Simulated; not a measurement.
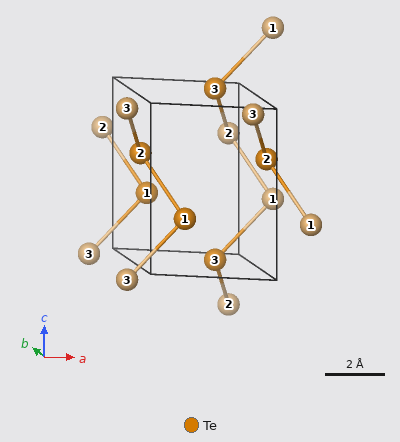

**Figure 1.** The input geometry (ball-and-stick view of the cell of the calculation, seen slightly off an axis; neighbours outside the cell are drawn fainter; atoms are numbered from 1 in the order of the input). Near neighbours in the crystal (not all of them lie inside the picture): Te has 2 Te at 2.85 Å.

**Phonon calculation, with input and output: Te**

The run: phonon calculation of Te (P3₁21, 3 atoms in the cell). Method and program: DFT, r2SCAN, PAW with the program's default frozen-core files, scalar-relativistic; harmonic phonons by finite displacements, no spin polarisation.

The structure derives from an entry of the Crystallography Open Database. It belongs to a series of runs on one base structure; here: zone-centre phonons by PAW under 2 GPa. Figures and captions count atoms from 1; the log counts them from 0 in places.

**The input**
```yaml
crystal:
  lattice:
    - [4.38732004945, 0.0, 0.0]
    - [-2.19366002472, 3.79953061735, 0.0]
    - [0.0, 0.0, 5.94099911587]
  atoms:
    - { symbol: Te, position: [0.270266761618, 0.0, 0.333333333333] }
    - { symbol: Te, position: [0.0, 0.270266761618, 0.666666666667] }
    - { symbol: Te, position: [0.729733238382, 0.729733238382, 0.0] }
kpoints:
  mp_grid: { grid: [6, 6, 4] }
scf:
  occupations: { method: fixed }
hamiltonian:
  xc: r2scan
  pseudopotentials: { kind: paw }
phonons:
  supercell: [1, 1, 1]
```

Command:
```bash
dft run input.yaml --threads 1 --pin off --max-ram 3072MiB --backend cpu --events-out ev --progress --plain --runs-dir out
```

**The program's output**
```
Engine: dft, aarch64-unknown-linux-gnu
Pseudopotentials: kind: paw
Pseudopotential: Te, paw, valence charge 16, recommended cutoff 500 eV (meta_gga), Te.paw
Functional definition: r2SCAN
  parameter k0 = 0.174
  parameter k1 = 0.065
  parameter a1 = 4.9479
  exchange = r2scan_x(k0 = k0, k1 = k1, a1 = a1)
  correlation = r2scan_c
Crystal: 3 atoms, lattice volume = 99.035 Å³
Basis set: ecut = 500 eV, 2499 PW (Γ), exchange–correlation on 160×160×225 points (125 copies of the dense FFT grid, shifted against one another)
Bands: 29, of which v1, the nominal top of the filled ones, is band 24 counted from 1 (23 counted from 0)
Symmetry: 6 space group operations
k-points: 24 of 144 (time reversal used)
Non-local potential: Te, projectors of the file, l = 0: 2, l = 1: 2, l = 2: 2, l = 3: 2
PAW form: soft (Blöchl's): semilocal exchange-correlation on the pseudo side does not see the compensation charge
PAW frozen core: Te, regenerated for the run's functional (the file was generated under x = pbe(κ = 0.804, μ = 0.2195149727645171), c = pbe(β = 0.06672455060314922))
PAW one-centre angular grid: Te, 590 points (default); XC on 160 Gauss nodes
Initial density: superposition of atomic densities (neutral atoms: chi_scale 0, normalization atom), corrected by the library's trained network
Initial wavefunctions: pseudopotential atomic-orbital guess
Functional: x = r2scan, c = r2scan; τ floored in thin density (d = 2e-4 eV/Å³)
SCF iter   1: F=—  HF=-20984.395332 eV  |F-HF|=—  |Δ(HF+E_count)|=         —  Δρ=3.28e-3  dr2=7.81e-3  dr2_τ=2.69e-3  ethr=1.77e-3  ⟨swp⟩=4.6  Hψ=2548  notcnv=0  defer=68
preconditioner: auto → Resta (q_TF=auto, 2.418 Å⁻¹)  ε∞=4.0  [insulator: Δε(μ)=0.249 eV  Ē_g=9.210 eV  n_scr=22 (ndim 8)  ℏωp=15.8 eV  f_vac=0.021  ε∞_Penn≈4.0]
SCF iter   2: F=—  HF=-20984.409697 eV  |F-HF|=—  |Δ(HF+E_count)|=   1.44e-2  Δρ=2.03e-3  dr2=2.62e-3  dr2_τ=4.06e-5  ethr=1.63e-5  ⟨swp⟩=2.2  Hψ=1217  notcnv=0  defer=70
SCF iter   3: F=—  HF=-20984.411391 eV  |F-HF|=—  |Δ(HF+E_count)|=   1.69e-3  Δρ=4.40e-4  dr2=1.20e-4  dr2_τ=1.43e-5  ethr=5.46e-6  ⟨swp⟩=2.3  Hψ=1307  notcnv=0  defer=70
SCF iter   4: F=—  HF=-20984.411352 eV  |F-HF|=—  |Δ(HF+E_count)|=   3.85e-5  Δρ=1.21e-4  dr2=1.00e-5  dr2_τ=2.61e-7  ethr=2.50e-7  ⟨swp⟩=2.0  Hψ=1248  notcnv=0  defer=70
SCF iter   5: F=—  HF=-20984.411363 eV  |F-HF|=—  |Δ(HF+E_count)|=   1.01e-5  Δρ=2.54e-5  dr2=5.74e-7  dr2_τ=1.91e-8  ethr=2.09e-8  ⟨swp⟩=3.0  Hψ=1264  notcnv=0  defer=48
SCF iter   6: F=—  HF=-20984.411364 eV  |F-HF|=—  |Δ(HF+E_count)|=   1.27e-6  Δρ=3.75e-6  dr2=1.48e-8  dr2_τ=7.06e-10  ethr=1.20e-9  ⟨swp⟩=2.0  Hψ=1224  notcnv=0  defer=27
SCF iter   7: F=—  HF=-20984.411364 eV  |F-HF|=—  |Δ(HF+E_count)|=   2.15e-9  Δρ=1.30e-6  dr2=1.29e-9  dr2_τ=3.91e-11  ethr=3.07e-11  ⟨swp⟩=2.0  Hψ=1248  notcnv=0  defer=27
SCF iter   8: F=-20984.411364 eV  HF=-20984.411364 eV  |F-HF|=2.91e-11  |Δ(HF+E_count)|=  6.37e-10  Δρ=2.06e-7  dr2=4.05e-11  dr2_τ=1.19e-12  ethr=1.00e-12  ⟨swp⟩=10.7  Hψ=4226  notcnv=0
SCF 1 converged in 8 iterations: F = -20984.411364 eV  dr2 = 4.05e-11
  greatest PAW one-centre occupation: 0.997 electrons in one spin orbital (limit 2), on the Te atom at site 1 (counted from 0), in its partial waves of l = 2
Initial density: handed on by an earlier stage of this run
Initial wavefunctions: those handed on with the density
iter 1 solved again at ethr=1.00e-12 eV; its pass at ethr=3.10e-3 eV (dr2=4.03e-11 eV) is discarded
SCF iter   1: F=—  HF=-20984.411364 eV  |F-HF|=—  |Δ(HF+E_count)|=         —  Δρ=2.06e-7  dr2=4.06e-11  dr2_τ=1.19e-12  ethr=1.00e-12  ⟨swp⟩=1.4  Hψ=2504  notcnv=0
preconditioner: auto → Resta (q_TF=auto, 2.418 Å⁻¹)  ε∞=4.0  [insulator: Δε(μ)=0.265 eV  Ē_g=9.207 eV  n_scr=22 (ndim 8)  ℏωp=15.8 eV  f_vac=0.021  ε∞_Penn≈4.0]
SCF iter   2: F=-20984.411364 eV  HF=-20984.411364 eV  |F-HF|=1.46e-11  |Δ(HF+E_count)|=  1.82e-11  Δρ=1.32e-7  dr2=1.86e-11  dr2_τ=2.04e-13  ethr=1.00e-12  ⟨swp⟩=4.1  Hψ=2163  notcnv=0
SCF 2 converged in 2 iterations: F = -20984.411364 eV  dr2 = 1.86e-11
  greatest PAW one-centre occupation: 0.997 electrons in one spin orbital (limit 2), on the Te atom at site 2 (counted from 0), in its partial waves of l = 2
Symmetry: 1 space group operations
k-points: 76 of 144 (time reversal used)
iter 1 solved again at ethr=5.34e-8 eV; its pass at ethr=3.10e-3 eV (dr2=2.56e-5 eV) is discarded
SCF iter   1: F=—  HF=-20984.411349 eV  |F-HF|=—  |Δ(HF+E_count)|=         —  Δρ=6.58e-5  dr2=1.54e-5  dr2_τ=5.36e-8  ethr=5.34e-8  ⟨swp⟩=3.0  Hψ=9872  notcnv=0  defer=187
preconditioner: auto → Resta (q_TF=auto, 2.418 Å⁻¹)  ε∞=4.0  [insulator: Δε(μ)=0.263 eV  Ē_g=9.207 eV  n_scr=22 (ndim 8)  ℏωp=15.8 eV  f_vac=0.021  ε∞_Penn≈4.0]
SCF iter   2: F=—  HF=-20984.411346 eV  |F-HF|=—  |Δ(HF+E_count)|=   2.19e-6  Δρ=2.50e-5  dr2=1.15e-6  dr2_τ=1.94e-8  ethr=3.22e-8  ⟨swp⟩=2.0  Hψ=2375  notcnv=0  defer=77
SCF iter   3: F=—  HF=-20984.411346 eV  |F-HF|=—  |Δ(HF+E_count)|=   4.65e-7  Δρ=1.07e-5  dr2=1.31e-7  dr2_τ=1.39e-9  ethr=2.40e-9  ⟨swp⟩=2.0  Hψ=2630  notcnv=0  defer=76
SCF iter   4: F=—  HF=-20984.411346 eV  |F-HF|=—  |Δ(HF+E_count)|=   4.23e-8  Δρ=2.51e-6  dr2=7.84e-9  dr2_τ=1.23e-10  ethr=2.73e-10  ⟨swp⟩=2.0  Hψ=2812  notcnv=0  defer=76
SCF iter   5: F=—  HF=-20984.411346 eV  |F-HF|=—  |Δ(HF+E_count)|=   5.05e-9  Δρ=5.74e-7  dr2=3.78e-10  dr2_τ=7.45e-12  ethr=1.63e-11  ⟨swp⟩=2.0  Hψ=2812  notcnv=0  defer=76
SCF iter   6: F=—  HF=-20984.411346 eV  |F-HF|=—  |Δ(HF+E_count)|=  3.20e-10  Δρ=1.64e-7  dr2=2.49e-11  dr2_τ=1.70e-12  ethr=1.00e-12  ⟨swp⟩=2.0  Hψ=2812  notcnv=0  defer=76
SCF iter   7: F=-20984.411346 eV  HF=-20984.411346 eV  |F-HF|=7.28e-12  |Δ(HF+E_count)|=  7.28e-12  Δρ=3.46e-8  dr2=1.52e-12  dr2_τ=3.63e-14  ethr=1.00e-12  ⟨swp⟩=6.6  Hψ=9279  notcnv=0
SCF 3 converged in 7 iterations: F = -20984.411346 eV  dr2 = 1.52e-12
iter 1 solved again at ethr=1.43e-8 eV; its pass at ethr=3.10e-3 eV (dr2=6.86e-6 eV) is discarded
SCF iter   1: F=—  HF=-20984.411355 eV  |F-HF|=—  |Δ(HF+E_count)|=         —  Δρ=4.03e-5  dr2=1.49e-6  dr2_τ=2.28e-8  ethr=1.43e-8  ⟨swp⟩=3.1  Hψ=11217  notcnv=0  defer=207
preconditioner: auto → Resta (q_TF=auto, 2.418 Å⁻¹)  ε∞=4.0  [insulator: Δε(μ)=0.264 eV  Ē_g=9.208 eV  n_scr=22 (ndim 8)  ℏωp=15.8 eV  f_vac=0.021  ε∞_Penn≈4.0]
SCF iter   2: F=—  HF=-20984.411356 eV  |F-HF|=—  |Δ(HF+E_count)|=   4.99e-7  Δρ=2.44e-5  dr2=5.32e-7  dr2_τ=3.46e-9  ethr=3.11e-9  ⟨swp⟩=1.7  Hψ=2356  notcnv=0  defer=76
SCF iter   3: F=—  HF=-20984.411356 eV  |F-HF|=—  |Δ(HF+E_count)|=   1.02e-7  Δρ=2.69e-6  dr2=6.97e-9  dr2_τ=3.20e-10  ethr=1.11e-9  ⟨swp⟩=2.0  Hψ=2812  notcnv=0  defer=76
SCF iter   4: F=—  HF=-20984.411356 eV  |F-HF|=—  |Δ(HF+E_count)|=   5.22e-9  Δρ=1.01e-6  dr2=1.07e-9  dr2_τ=2.01e-11  ethr=1.45e-11  ⟨swp⟩=3.0  Hψ=3952  notcnv=0  defer=76
SCF iter   5: F=—  HF=-20984.411356 eV  |F-HF|=—  |Δ(HF+E_count)|=  8.66e-10  Δρ=1.89e-7  dr2=5.69e-11  dr2_τ=1.39e-12  ethr=2.24e-12  ⟨swp⟩=2.1  Hψ=2872  notcnv=0  defer=76
SCF iter   6: F=—  HF=-20984.411356 eV  |F-HF|=—  |Δ(HF+E_count)|=  2.18e-11  Δρ=6.67e-8  dr2=8.35e-12  dr2_τ=1.15e-13  ethr=1.00e-12  ⟨swp⟩=6.9  Hψ=9672  notcnv=0
SCF iter   7: F=-20984.411356 eV  HF=-20984.411356 eV  |F-HF|=0.00e0  |Δ(HF+E_count)|=    0.00e0  Δρ=1.97e-8  dr2=4.83e-13  dr2_τ=9.13e-15  ethr=1.00e-12  ⟨swp⟩=6.0  Hψ=9122  notcnv=0
SCF 4 converged in 7 iterations: F = -20984.411356 eV  dr2 = 4.83e-13
iter 1 solved again at ethr=1.00e-12 eV; its pass at ethr=3.10e-3 eV (dr2=4.17e-10 eV) is discarded
SCF iter   1: F=—  HF=-20984.411352 eV  |F-HF|=—  |Δ(HF+E_count)|=         —  Δρ=7.61e-7  dr2=3.67e-10  dr2_τ=8.11e-9  ethr=1.00e-12  ⟨swp⟩=3.0  Hψ=11098  notcnv=0  defer=77
preconditioner: auto → Resta (q_TF=auto, 2.418 Å⁻¹)  ε∞=4.0  [insulator: Δε(μ)=0.264 eV  Ē_g=9.205 eV  n_scr=22 (ndim 8)  ℏωp=15.8 eV  f_vac=0.021  ε∞_Penn≈4.0]
SCF iter   2: F=—  HF=-20984.411352 eV  |F-HF|=—  |Δ(HF+E_count)|=   1.39e-9  Δρ=4.33e-7  dr2=1.33e-10  dr2_τ=2.22e-12  ethr=1.00e-12  ⟨swp⟩=2.0  Hψ=2810  notcnv=0  defer=77
SCF iter   3: F=—  HF=-20984.411352 eV  |F-HF|=—  |Δ(HF+E_count)|=  8.00e-11  Δρ=8.63e-8  dr2=1.43e-11  dr2_τ=2.23e-13  ethr=1.00e-12  ⟨swp⟩=1.0  Hψ=2128  notcnv=0  defer=77
SCF iter   4: F=-20984.411352 eV  HF=-20984.411352 eV  |F-HF|=7.28e-12  |Δ(HF+E_count)|=  7.28e-12  Δρ=3.41e-8  dr2=1.13e-12  dr2_τ=2.96e-14  ethr=1.00e-12  ⟨swp⟩=6.0  Hψ=9226  notcnv=0
SCF 5 converged in 4 iterations: F = -20984.411352 eV  dr2 = 1.13e-12
SCF converged after 2 iterations
Free energy (F): -20984.411364 eV
Harris-Foulkes:  -20984.411364 eV  (|F-HF|=1.46e-11)
Internal energy: -20984.411364 eV  (E = F + TS)
E sigma→0 (E₀):  -20984.411364 eV
Fermi energy:    9.051967 eV
--- Per-component energies (eV) ---
  E_band       = -819.099050
  E_kinetic    = 540.110229
  E_local      = -3740.582773  (includes V_loc(G=0)·N_el)
  E_nonlocal   = -931.592475
  E_hartree    = 2399.751117
  E_xc         = -345.040185
  E_vxc        = -334.494672  (∫ρ·V_xc dr)
  E_paw        = -14058.329668  (= ΣΔE_a)
  E_vpaw       = -1172.529106  (= ΣTr[D̂ρ^β])
  E_aug_tail   = -0.000110  (compensation charges beyond the density's cutoff)
  E_vtau       = 20.487647  (kinetic-family band-sum trace: ∫τ·v_τ [+ j·A + Jᵃ·Aᵃ] dr)
  E_ewald      = -4849.582064
  E_core_change = 0.854566  (= ΣΔE_core)
  E_smearing   = -0.000000  (= −TS)
  E_closure    = 0.000000  (closes the sum)
  Σ components = -20984.411364   (vs F -20984.411364, Δ=0.00e0)
--- Forces (eV/Å), atoms counted from 1 ---
  atom   1  Te    -0.00102101     0.00000000    -0.00000000
  atom   2  Te     0.00051050    -0.00088422     0.00000000
  atom   3  Te     0.00051050     0.00088422    -0.00000000
  max |Σ_I F_I| component: 8.13e-18 eV/Å
--- Band table (eV; the first three rows and the last of 24) ---
  k-point 0: bands = ["-29.3310", "-29.3310", "-29.2734", "-29.2700", "-29.2700", "-29.1940", "-29.1244", "-29.1214", "-29.1214", "-29.0857", "-29.0820", "-29.0820", "-29.0593", "-29.0350", "-29.0350", "-5.3063", "-1.7138", "-1.7138", "5.8186", "6.2169", "6.2169", "7.2913", "7.2913", "8.0909", "10.1731", "10.1731", "10.8958", "14.3673", "14.3673"]
  k-point 1: bands = ["-29.3484", "-29.3067", "-29.2781", "-29.2761", "-29.2566", "-29.2075", "-29.1249", "-29.1248", "-29.1165", "-29.0850", "-29.0837", "-29.0819", "-29.0527", "-29.0378", "-29.0351", "-5.0646", "-3.2025", "-0.1289", "5.3781", "5.9432", "6.3955", "7.4162", "7.6301", "8.0843", "9.8337", "9.8796", "10.4065", "13.7125", "14.9566"]
  k-point 2: bands = ["-29.3545", "-29.2860", "-29.2860", "-29.2810", "-29.2347", "-29.2347", "-29.1256", "-29.1256", "-29.1140", "-29.0849", "-29.0833", "-29.0833", "-29.0414", "-29.0414", "-29.0392", "-4.3504", "-4.3504", "0.7441", "4.7216", "6.2122", "6.2122", "7.5778", "7.9975", "7.9975", "9.5661", "9.7779", "9.7779", "13.3275", "14.7295"]
  k-point 23: bands = ["-29.3529", "-29.2834", "-29.2834", "-29.2765", "-29.2328", "-29.2328", "-29.1273", "-29.1273", "-29.1113", "-29.0909", "-29.0803", "-29.0803", "-29.0574", "-29.0574", "-29.0180", "-3.2552", "-3.2552", "-1.4655", "3.4803", "3.6444", "3.6444", "7.9324", "9.0520", "9.0520", "9.3168", "10.4492", "10.4492", "15.4359", "15.9841"]
--- Phonons: 3 displaced members + reference (amplitude 0.0025 Å, Σ member SCF iterations 18) ---
  symmetry images taken by strict's conditions (phonons.symmetry_images: auto; settled by no image being taken that strict refuses)
  ASR residual: 1.094e-4 → 0.000e0 eV/Å²; symmetrization residual: 3.915e-5 eV/Å²
  largest component of a force at the reference: 1.0e-3 eV/Å
  ASR residual per site (eV/Å²): 1.09e-4 9.62e-5 9.62e-5
  Γ frequencies (cm⁻¹): 0.00 0.00 0.00 89.03 89.03 91.39 116.08 137.68 137.68
  density of states and harmonic sums: on the 16×16×11 q-mesh, interpolated from the force constants of a 1×1×1 supercell (no non-analytic term)
  largest difference from the sums on the solved wave vectors: F 6.51e-1 eV, S 8.55e-4 and C_V 2.04e-4 eV/K
  zero-point energy: 0.044708 eV/cell   skipped modes (ω ≤ 0): 192, of them read as no rigid motion or as one in doubt: 189 (6.353e-1 modes/cell left out, lowest -11.56 cm⁻¹)   left out of the sums: 7.07e-2 of the cell's modes: C_V's classical limit lies that fraction below 3 k_B per atom; for a crystal, a wire or a layer, F and S can be off by more, and a phonons.interpolated_qmesh denser along its periods is the remedy for the sampling
```

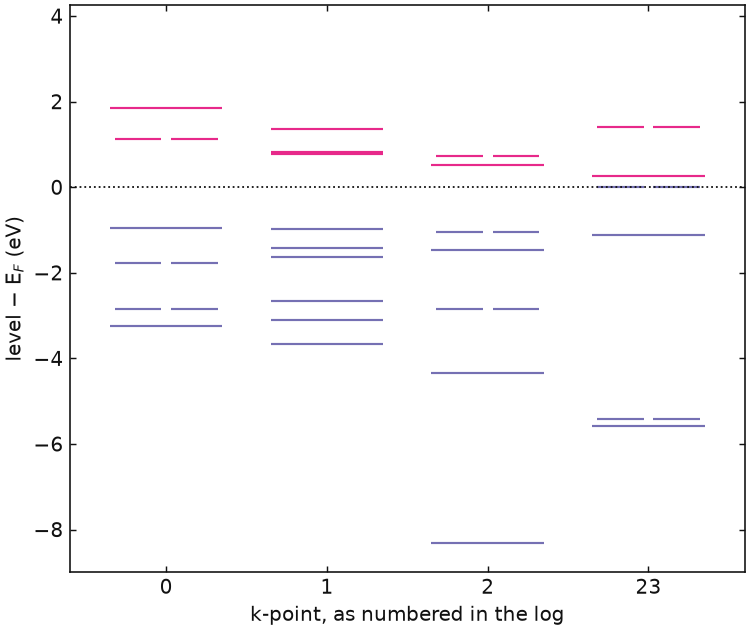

**Figure 2.** Kohn–Sham levels near the Fermi level (dotted) at the few k-points that the log prints; levels within 0.02 eV of each other stand side by side. Among these points the highest filled and lowest empty levels are 0.26 eV apart, which is the gap on the mesh.

**Key numbers**

| quantity | value |
| --- | --- |
| outcome | converged |
| space group (tolerance 0.01 Å) | P3₁21 (152) |
| electrons treated | 48 |
| free energy | −20984.4114 eV |
| Fermi energy | 9.052 eV |
| gap on the k-point mesh | 0.26 eV |
| largest force (length of the vector) | 0.001 eV/Å |
| hardware | 1 thread of Arm Neoverse V1, 24 GiB of memory available, shared host |
| wall time | 2.5 min |
| peak memory | 0.76 GiB |
